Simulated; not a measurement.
## MgIn2O4 (Fd-3m): converging the G0W0 gap

How do accuracy and time trade against each other in G0W0 on MgIn2O4 (Fd-3m)?

Main program and level: unnamed code; G0W0 on LDA, plane waves, PAW.

**1. Set-up**

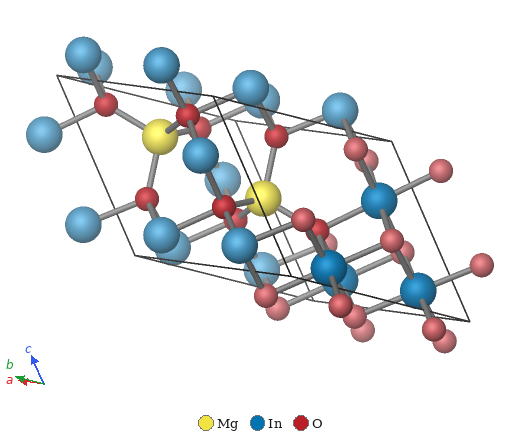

The cell as given, from a free direction (magnesium yellow, indium blue, oxygen red). Some periodic images of atoms are drawn too.

The cell and positions are those that the Materials Project relaxed with its own functionals (PBE, PBE+U or r2SCAN), kept fixed. The default PAW set here is soft_2. Its files were made with PBE.

**2. 167 empty bands, screening to 54 eV**

G0W0 replaces the xc potential by the self-energy, built once from these orbitals. Only a window of levels is corrected, while the sums run over the empty bands that the input names.

The input, input.yaml:

```yaml
crystal:
  lattice:
    - [0.0, 4.529841, 4.529841]
    - [4.529841, 0.0, 4.529841]
    - [4.529841, 4.529841, 0.0]
  atoms:
    - { symbol: Mg, position: [0.75, 0.75, 0.75] }
    - { symbol: Mg, position: [0.5, 0.5, 0.5] }
    - { symbol: In, position: [0.625, 0.125, 0.125] }
    - { symbol: In, position: [0.125, 0.125, 0.125] }
    - { symbol: In, position: [0.125, 0.625, 0.125] }
    - { symbol: In, position: [0.125, 0.125, 0.625] }
    - { symbol: O, position: [0.369122, 0.369122, 0.369122] }
    - { symbol: O, position: [0.357366, 0.880878, 0.880878] }
    - { symbol: O, position: [0.880878, 0.880878, 0.357366] }
    - { symbol: O, position: [0.880878, 0.357366, 0.880878] }
    - { symbol: O, position: [0.369122, 0.369122, 0.892634] }
    - { symbol: O, position: [0.369122, 0.892634, 0.369122] }
    - { symbol: O, position: [0.880878, 0.880878, 0.880878] }
    - { symbol: O, position: [0.892634, 0.369122, 0.369122] }
kpoints:
  mp_grid: { grid: [4, 4, 4] }
hamiltonian:
  xc: lda
scf:
  occupations: { method: fixed }
gw:
  n_empty_bands: 167
  ecut_chi: 54
  qp_bands: [v4, c4]
  qp_kpoints: band_edges
  screening: { model: contour_deformation }
```

The run is started by

```bash
dft run input.yaml --threads 3 --pin off --max-ram 92160MiB --backend cuda --events-out ev --progress --plain --runs-dir out --devices 1 --max-vram 13GiB
```

Numbers of over 12 decimals in the logs are rounded to 6 here.

Output:

```text
GPUs: using 1 of 1 available (devices: 1).
Engine: dft, x86_64-unknown-linux-gnu
Pseudopotentials: kind: paw
Pseudopotential: Mg, paw, valence charge 10, recommended cutoff 420 eV (normal), Mg.paw
Pseudopotential: In, paw, valence charge 13, recommended cutoff 420 eV (normal), In.paw
Pseudopotential: O, paw, valence charge 6, recommended cutoff 420 eV (normal), O.paw
Functional definition: SPW92
  exchange = slater_x
  correlation = pw_c
device memory: the entry about to start is reckoned to put 4.3 GiB on a device that reports 54.6 GiB free (of which the cap on the GPU budget leaves the run 13.0 GiB)
GPU FFT provider: cuFFT
GPU libraries: cuBLAS 13.8.2, cuFFT 12.4.0, cuSOLVER 12.3.4
Crystal: 14 atoms, lattice volume = 185.900 Å³
Basis set: ecut = 420 eV, 3695 PW (Γ)
Bands: 74, of which v1, the nominal top of the filled ones, is band 60 counted from 1 (59 counted from 0)
Symmetry: 48 space group operations
Space group: Fd-3m (ITA 227), of the structure as read, at distance tolerance 5.7e-5 Å
k-points: 8 of 64
Non-local potential: Mg, projectors of the file, l = 0: 3, l = 1: 2, l = 2: 1
Non-local potential: In, projectors of the file, l = 0: 2, l = 1: 2, l = 2: 2, l = 3: 2
Non-local potential: O, projectors of the file, l = 0: 2, l = 1: 2, l = 2: 1
PAW form: soft (Blöchl's): semilocal exchange-correlation on the pseudo side does not see the compensation charge
PAW frozen core: Mg, regenerated for the run's functional, and the local potential with it (the file was generated under x = pbe(κ = 0.804, μ = 0.219515), c = pbe(β = 0.066725))
PAW frozen core: In, regenerated for the run's functional, and the local potential with it (the file was generated under x = pbe(κ = 0.804, μ = 0.219515), c = pbe(β = 0.066725))
PAW frozen core: O, regenerated for the run's functional, and the local potential with it (the file was generated under x = pbe(κ = 0.804, μ = 0.219515), c = pbe(β = 0.066725))
PAW one-centre angular grid: Mg, 110 points (default); XC on 64 Gauss nodes
PAW one-centre angular grid: In, 590 points (default); XC on 64 Gauss nodes
PAW one-centre angular grid: O, 110 points (default); XC on 64 Gauss nodes
Initial density: superposition of atomic densities (neutral atoms: chi_scale 0, normalization atom), corrected by the library's trained network
Initial wavefunctions: pseudopotential atomic-orbital guess
GPU buffer pool allocated for 91125 grid points (all kernels)
GPU transforms: local potential and band sums: pruned to the plane-wave sphere, on 45×45×45
Functional: x = slater, c = lda
SCF iter   1: F=—  HF=-30080.823208 eV  |F-HF|=—  |Δ(HF+E_count)|=         —  Δρ=1.92e-2  dr2=6.03e-1  ethr=1.77e-3  ⟨swp⟩=5.0  Hψ=1977  notcnv=0  defer=93
preconditioner: auto → Resta (q_TF=auto, 2.536 Å⁻¹)  ε∞=4.2  [insulator: Δε(μ)=1.501 eV  Ē_g=15.499 eV  n_scr=58 (ndim 8)  ℏωp=27.8 eV  f_vac=0.054  ε∞_Penn≈4.2]
SCF iter   2: F=—  HF=-30080.656697 eV  |F-HF|=—  |Δ(HF+E_count)|=   1.67e-1  Δρ=5.33e-3  dr2=2.07e-2  ethr=5.02e-4  ⟨swp⟩=2.0  Hψ=863  notcnv=0  defer=94
SCF iter   3: F=—  HF=-30080.648961 eV  |F-HF|=—  |Δ(HF+E_count)|=   7.74e-3  Δρ=2.05e-3  dr2=5.00e-3  ethr=1.72e-5  ⟨swp⟩=2.0  Hψ=926  notcnv=0  defer=94
SCF iter   4: F=—  HF=-30080.647526 eV  |F-HF|=—  |Δ(HF+E_count)|=   1.43e-3  Δρ=8.97e-4  dr2=9.84e-4  ethr=4.17e-6  ⟨swp⟩=1.9  Hψ=546  notcnv=0  defer=85
SCF iter   5: F=—  HF=-30080.647188 eV  |F-HF|=—  |Δ(HF+E_count)|=   3.38e-4  Δρ=1.66e-4  dr2=3.74e-5  ethr=8.20e-7  ⟨swp⟩=2.9  Hψ=1062  notcnv=0  defer=57
SCF iter   6: F=—  HF=-30080.647179 eV  |F-HF|=—  |Δ(HF+E_count)|=   9.21e-6  Δρ=2.18e-5  dr2=9.45e-7  ethr=3.12e-8  ⟨swp⟩=2.0  Hψ=989  notcnv=0  defer=57
SCF iter   7: F=-30080.647178 eV  HF=-30080.647178 eV  |F-HF|=4.22e-10  |Δ(HF+E_count)|=   2.08e-7  Δρ=1.93e-6  dr2=7.47e-9  ethr=8.33e-11  ⟨swp⟩=10.5  Hψ=2553  notcnv=0
SCF 1 converged in 7 iterations: F = -30080.647178 eV  dr2 = 7.47e-9
  greatest PAW one-centre occupation: 1.000 electrons in one spin orbital (limit 2), on the Mg atom at site 1 (counted from 0), in its partial waves of l = 1
device memory: the entry about to start is reckoned to put 5.4 GiB (of the 5.4 GiB reckoned in all, the device holds 0.1 GiB already) on a device that reports 55.1 GiB free (of which the cap on the GPU budget leaves the run 13.0 GiB)
NSCF: frozen V_eff on 8 k-points
the band table was solved once the SCF had ended and its energy, with any forces and stress, was formed, with the checks that follow a solve (2217 applications of the Hamiltonian). They found nothing against the state; the energy, forces and stress were not computed again (output.eigenvalues in the input reference)
device memory: the entry about to start is reckoned to put 4.2 GiB on a device that reports 55.8 GiB free (of which the cap on the GPU budget leaves the run 13.0 GiB)
NSCF: frozen V_eff on 8 k-points
G₀W₀ screening: q 1/8
[... further progress lines ...]
device memory: the entry about to start is reckoned to put 1.3 GiB on a device that reports 54.6 GiB free (of which the cap on the GPU budget leaves the run 13.0 GiB)
NSCF: frozen V_eff on 1 k-points
SCF converged after 7 iterations
Free energy (F): -30080.647178 eV
Harris-Foulkes:  -30080.647178 eV  (|F-HF|=4.22e-10)
Internal energy: -30080.647178 eV  (E = F + TS)
E sigma→0 (E₀):  -30080.647178 eV
Fermi energy:    6.729504 eV
--- Per-component energies (eV) ---
  E_band       = -781.096675
  E_kinetic    = 2522.843497
  E_local      = -10170.178269  (includes V_loc(G=0)·N_el)
  E_nonlocal   = 2086.671639
  E_hartree    = 3797.142026
  E_xc         = -1484.232655
  E_vxc        = -1217.069898  (∫ρ·V_xc dr)
  E_paw        = -17802.592394  (= ΣΔE_a)
  E_vpaw       = -1597.670549  (= ΣTr[D̂ρ^β])
  E_aug_tail   = 0.019655  (compensation charges beyond the density's cutoff)
  E_ewald      = -9032.535153
  E_core_change = 2.214476  (= ΣΔE_core)
  E_smearing   = -0.000000  (= −TS)
  E_closure    = -0.000000  (closes the sum)
  Σ components = -30080.647178   (vs F -30080.647178, Δ=0.00e0)
--- Band table (eV; the first three rows and the last of 8) ---
  k-point 0: bands = [... 56 lower, 6.6649, 6.7295, 6.7295, 6.7295, 8.4236, 11.9119, 11.9119, 11.9119, ... 10 higher]
  k-point 1: bands = [... 56 lower, 6.3196, 6.6013, 6.6798, 6.6798, 9.4333, 12.0938, 12.3333, 12.3333, ... 10 higher]
  k-point 2: bands = [... 56 lower, 6.1793, 6.4487, 6.6660, 6.6660, 10.7136, 11.3727, 12.8318, 12.8318, ... 10 higher]
  k-point 7: bands = [... 56 lower, 6.0682, 6.0682, 6.4885, 6.4885, 11.6376, 11.6376, 12.6102, 12.6102, ... 10 higher]
--- G₀W₀: contour deformation, 6 samples at zero and on the imaginary axis and 3 off it, 64 q-points, 167 empty bands' worth ---
  eigenvalues of the whole cell's RPA ε∞ on this k-mesh (on a slab, of 1 + 4πα/V) = 4.1519, 4.1519, 4.1519; static W/v taken at q = 0 is 0.240853
  bands read: the sum over 227 bands ends inside a degenerate multiplet in 3 slots, whose members it reads at an even weight; the widest, k=2: bands 227 to 228 (counted from 1) at 1/2 each
  gw.qp_kpoints: band_edges: 8 of 8 stored k-points solved, in 1 pass; an edge of the gap read off the rows below is read off those points alone
  `?` marks the rows in doubt; gw_qp.tsv's column doubts and the gw_qp event give each row's grounds
    ik  band        ε_KS         Σx   Σc(E_QP)       V_xc       Z   E_QP_lin       E_QP  E_QP is
     0    57      6.6649   -26.7487     4.7527   -21.7799  0.7485     6.4480     6.4488  root
     0    58      6.7295   -26.7240     4.7426   -21.7694  0.7487     6.5167     6.5175  root
     0    59      6.7295   -26.7240     4.7426   -21.7694  0.7487     6.5167     6.5175  root
     0    60      6.7295   -26.7240     4.7426   -21.7694  0.7487     6.5167     6.5175  root
     0    61      8.4236   -11.3343    -2.8773   -15.2494  0.8243     9.4722     9.4613  root
     0    62     11.9119    -9.7642    -3.8474   -15.2252  0.8186    13.5805    13.5255  root
     0    63     11.9119    -9.7642    -3.8474   -15.2252  0.8186    13.5805    13.5255  root
     0    64     11.9119    -9.7642    -3.8474   -15.2252  0.8186    13.5805    13.5255  root
     1    57      6.3196   -26.0714     4.7238   -21.0839  0.7470     6.0545     6.0558  root
     1    58      6.6013   -26.5334     4.7583   -21.5371  0.7478     6.3623     6.3633  root
     1    59      6.6798   -26.6428     4.7356   -21.6949  0.7485     6.4666     6.4674  root
     1    60      6.6798   -26.6428     4.7356   -21.6949  0.7485     6.4666     6.4674  root
     1    61      9.4333   -13.0142    -2.6372   -16.8642  0.8095    10.6636    10.6461  root
     1    62     12.0938   -12.1645    -3.7124   -17.6164  0.8009    13.8880    13.8334  root
     1    63     12.3333   -11.0634    -3.8461   -16.6686  0.8078    14.1432    14.0924  root
     1    64     12.3333   -11.0634    -3.8461   -16.6686  0.8078    14.1432    14.0924  root
     2    57      6.1793   -25.9483     4.8070   -20.9096  0.7442     5.9467     5.9477  root
     2    58      6.4487   -26.3217     4.7775   -21.2743  0.7466     6.1774     6.1787  root
     2    59      6.6660   -26.5709     4.7253   -21.6370  0.7484     6.4566     6.4573  root
     2    60      6.6660   -26.5709     4.7253   -21.6370  0.7484     6.4566     6.4573  root
     2    61     10.7136   -13.7274    -3.0592   -18.2863  0.7974    12.2554    12.2133  root
     2    62     11.3727   -12.0898    -3.3069   -16.8398  0.8013    12.8550    12.8158  root
     2    63     12.8318   -13.2591    -3.9287   -19.1633  0.7905    14.8824    14.8074  root
     2    64     12.8318   -13.2591    -3.9287   -19.1633  0.7905    14.8824    14.8074  root
[...]
4    62     11.8654   -13.5673    -3.5012   -18.7514  0.7904    13.6304    13.5484  root ?
     4    63     12.5136   -12.4144    -3.7111   -17.8048  0.7929    14.2728    14.1929  root ?
[...]
6    61     11.4697   -13.9741    -3.2728   -18.8858  0.7910    13.1718    13.1086  root
     6    62     11.4697   -13.9741    -3.2728   -18.8858  0.7910    13.1718    13.1086  root
     6    63     12.9805   -13.9050    -3.8882   -19.7806  0.7823    15.0488    14.9679  root
     6    64     12.9805   -13.9050    -3.8882   -19.7806  0.7823    15.0488    14.9679  root
     7    57      6.0682   -25.9504     4.8280   -20.8559  0.7435     5.8004     5.8018  root
     7    58      6.0682   -25.9504     4.8280   -20.8559  0.7435     5.8004     5.8018  root
     7    59      6.4885   -26.2754     4.7392   -21.2909  0.7473     6.2422     6.2432  root
     7    60      6.4885   -26.2754     4.7392   -21.2909  0.7473     6.2422     6.2432  root
     7    61     11.6376   -14.2666    -3.3631   -19.3482  0.7878    13.4180    13.3562  root ?
     7    62     11.6376   -14.2666    -3.3631   -19.3482  0.7878    13.4180    13.3562  root ?
     7    63     12.6102   -12.7452    -3.6758   -18.1004  0.7894    14.3711    14.2895  root ?
     7    64     12.6102   -12.7452    -3.6758   -18.1004  0.7894    14.3711    14.2895  root ?
```

The job ended after 17 s (1 × NVIDIA H100 80GB HBM3 (shared by 6 runs) with 3 threads of AMD EPYC 7R13 (Zen 3), shared host; peak memory 1.3 GiB; 18 s of CPU time).

Numbers from this step:

```
bands summed                                 : 227
RPA ε∞ on this mesh (eigenvalues)            : 4.152, 4.152, 4.152
plane waves in the screening matrix          : 169
q-points in the mesh                         : 64
G0W0 gap on the mesh                         : 2.944 eV
k of the valence top                         : 0, 0, 0
k of the conduction bottom                   : 0, 0, 0
starting gap on the mesh                     : 1.694 eV
Z at the valence top                         : 0.7487
Z at the conduction bottom                   : 0.8243
least direct G0W0 gap on the computed points : 2.944 eV
```

The gap on the mesh goes from 1.69 eV to 2.94 eV, a correction of +1.25 eV. Between the two edge states, bare exchange in place of the xc potential would open the gap by 8.87 eV, and correlation takes back 7.62 eV.

**3. 473 empty bands, screening to 108 eV**

Another rung: the empty bands reach about as high as the screening cutoff, so the two stay in balance.

input.yaml: that of step 2 with these lines changed.

```diff
@@ -27,4 +27,4 @@
 gw:
-  n_empty_bands: 167
-  ecut_chi: 54
+  n_empty_bands: 473
+  ecut_chi: 108
   qp_bands: [v4, c4]
```

Output:

```text
GPUs: using 1 of 1 available (devices: 1).
[...]
GPU FFT provider: cuFFT
GPU libraries: cuBLAS 13.8.2, cuFFT 12.4.0, cuSOLVER 12.3.4
Crystal: 14 atoms, lattice volume = 185.900 Å³
Basis set: ecut = 420 eV, 3695 PW (Γ)
Bands: 74, of which v1, the nominal top of the filled ones, is band 60 counted from 1 (59 counted from 0)
Symmetry: 48 space group operations
[...]
k-points: 8 of 64
[...]
GPU buffer pool allocated for 91125 grid points (all kernels)
[...]
SCF iter   1: F=—  HF=-30080.823208 eV  |F-HF|=—  |Δ(HF+E_count)|=         —  Δρ=1.92e-2  dr2=6.03e-1  ethr=1.77e-3  ⟨swp⟩=5.0  Hψ=1977  notcnv=0  defer=93
[...]
SCF iter   7: F=-30080.647178 eV  HF=-30080.647178 eV  |F-HF|=4.22e-10  |Δ(HF+E_count)|=   2.08e-7  Δρ=1.93e-6  dr2=7.47e-9  ethr=8.33e-11  ⟨swp⟩=10.5  Hψ=2553  notcnv=0
SCF 1 converged in 7 iterations: F = -30080.647178 eV  dr2 = 7.47e-9
[...]
NSCF: frozen V_eff on 8 k-points
[...]
G₀W₀ screening: q 1/8
[... further progress lines ...]
[...]
SCF converged after 7 iterations
Free energy (F): -30080.647178 eV
[...]
Internal energy: -30080.647178 eV  (E = F + TS)
E sigma→0 (E₀):  -30080.647178 eV
Fermi energy:    6.729504 eV
[...]
--- Band table (eV; the first three rows and the last of 8) ---
  k-point 0: bands = [... 56 lower, 6.6649, 6.7295, 6.7295, 6.7295, 8.4236, 11.9119, 11.9119, 11.9119, ... 10 higher]
  k-point 1: bands = [... 56 lower, 6.3196, 6.6013, 6.6798, 6.6798, 9.4333, 12.0938, 12.3333, 12.3333, ... 10 higher]
  k-point 2: bands = [... 56 lower, 6.1793, 6.4487, 6.6660, 6.6660, 10.7136, 11.3727, 12.8318, 12.8318, ... 10 higher]
  k-point 7: bands = [... 56 lower, 6.0682, 6.0682, 6.4885, 6.4885, 11.6376, 11.6376, 12.6102, 12.6102, ... 10 higher]
[...]
0    57      6.6649   -26.7487     4.4852   -21.7799  0.7419     6.1772     6.1813  root
     0    58      6.7295   -26.7240     4.4725   -21.7694  0.7420     6.2433     6.2473  root
     0    59      6.7295   -26.7240     4.4725   -21.7694  0.7420     6.2433     6.2473  root
     0    60      6.7295   -26.7240     4.4725   -21.7694  0.7420     6.2433     6.2473  root
     0    61      8.4236   -11.3343    -3.0336   -15.2494  0.8182     9.3117     9.3050  root
     0    62     11.9119    -9.7642    -4.1876   -15.2252  0.8154    13.2085    13.1853  root
     0    63     11.9119    -9.7642    -4.1876   -15.2252  0.8154    13.2085    13.1853  root
     0    64     11.9119    -9.7642    -4.1876   -15.2252  0.8154    13.2085    13.1853  root
[...]
7    61     11.6376   -14.2666    -3.6926   -19.3482  0.7813    13.0610    13.0266  root
     7    62     11.6376   -14.2666    -3.6926   -19.3482  0.7813    13.0610    13.0266  root
     7    63     12.6102   -12.7452    -3.9760   -18.1004  0.7835    14.0241    13.9894  root
     7    64     12.6102   -12.7452    -3.9760   -18.1004  0.7835    14.0241    13.9894  root
```

Elapsed: 33 s, on 1 × NVIDIA H100 80GB HBM3 (shared by 6 runs) with 3 threads; peak memory 1.9 GiB.

This step gave:

```yaml
bands_summed: 533
rpa_eps_infinity_on_this_mesh_eigenvalues: 4.108, 4.108, 4.108
plane_waves_in_the_screening_matrix: 459
q_points_in_the_mesh: 64
g0w0_gap_on_the_mesh: 3.058 eV
k_of_the_valence_top: 0, 0, 0
k_of_the_conduction_bottom: 0, 0, 0
starting_gap_on_the_mesh: 1.694 eV
z_at_the_valence_top: 0.7420
z_at_the_conduction_bottom: 0.8182
least_direct_g0w0_gap_on_the_computed_points: 3.058 eV
```

Against the run with 4×4×4 mesh, 167 empty bands, screening to 54 eV, the gap moves by +0.11 eV.

**4. 1019 empty bands, screening to 180 eV**

input.yaml: that of step 3 with these lines changed.

```diff
@@ -27,4 +27,4 @@
 gw:
-  n_empty_bands: 473
-  ecut_chi: 108
+  n_empty_bands: 1019
+  ecut_chi: 180.0
   qp_bands: [v4, c4]
```

Output:

```text
GPUs: using 1 of 1 available (devices: 1).
[...]
GPU FFT provider: cuFFT
GPU libraries: cuBLAS 13.8.2, cuFFT 12.4.0, cuSOLVER 12.3.4
Crystal: 14 atoms, lattice volume = 185.900 Å³
Basis set: ecut = 420 eV, 3695 PW (Γ)
Bands: 74, of which v1, the nominal top of the filled ones, is band 60 counted from 1 (59 counted from 0)
Symmetry: 48 space group operations
[...]
k-points: 8 of 64
[...]
0    64     11.9119    -9.7642    -4.3721   -15.2252  0.8144    13.0168    13.0008  root
[...]
7    61     11.6376   -14.2666    -3.9259   -19.3482  0.7784    12.8155    12.7934  root
     7    62     11.6376   -14.2666    -3.9259   -19.3482  0.7784    12.8155    12.7934  root
     7    63     12.6102   -12.7452    -4.1883   -18.1004  0.7815    13.8008    13.7770  root
     7    64     12.6102   -12.7452    -4.1883   -18.1004  0.7815    13.8008    13.7770  root
[key lines of the parts left out:]
SCF converged after 7 iterations
Free energy (F): -30080.647178 eV
Fermi energy:    6.729504 eV
```

It took 66 s on 1 × NVIDIA H100 80GB HBM3 (shared by 6 runs) with 3 threads; peak memory 3.7 GiB.

Numbers from this step:

| Item | Value |
| --- | --- |
| bands summed | 1079 |
| RPA ε∞ on this mesh (eigenvalues) | 4.073, 4.073, 4.073 |
| plane waves in the screening matrix | 965 |
| G0W0 gap on the mesh | 3.193 eV |
| k of the valence top | 0, 0, 0 |
| k of the conduction bottom | 0, 0, 0 |
| starting gap on the mesh | 1.694 eV |
| least direct G0W0 gap on the computed points | 3.193 eV |

Against the run with 4×4×4 mesh, 473 empty bands, screening to 108 eV, the gap moves by +0.14 eV.

(Continued in part 2 of 2.)

[Paths, hosts, dates, memory and timing lines, banners, echoed tables and standing remarks are left out of the program output.]

[Logs are printed without paths, hosts, clocks, repeated set-up lines and the standing remarks that a program may print on its own settings, such as how far it seeks lower states.]

[Runs of the session that timed out or met a known fault of the program may be left out.]

[Cells called generated may have been cut or substituted from an entry of the Crystallography Open Database or the Materials Project.]

[Hosts, paths, dates, database ids (printed as entryN), source tags and the programs' standing remarks are cut or masked in the printed files.]
